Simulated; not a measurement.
# Relaxation around an O interstitial in GaP

An O interstitial in GaP, a crystal with space group F4̄3m: charge state −1, in a supercell of 55 atoms whose total spin moment was set to 1 μB. The atoms were relaxed with r²SCAN.

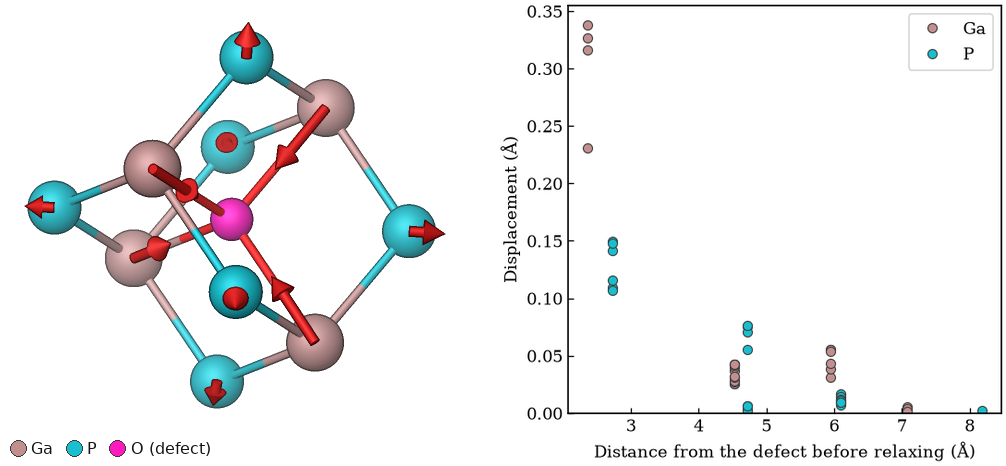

Left: the surroundings of the defect before relaxing, with arrows 4 times as long as the displacements. Right: how far each other atom moves.

The nearest neighbours of the O atom are four Ga. Their distance from it shrinks from 2.36 to 2.06 Å on average. They don't all do so alike: afterwards they lie between 2.00 and 2.19 Å away. The largest displacement of another atom is 0.34 Å; beyond 5.8 Å, half the shortest distance between a defect and its periodic image, no atom moves by more than 0.06 Å.

Measured cost: 49 min on 4 threads of Arm Neoverse V2, shared host (relaxation of atoms, r2SCAN, spin-polarised, Ga27P27O, 55 atoms, charge -1, k-mesh 2×2×2, cutoff 500 eV).
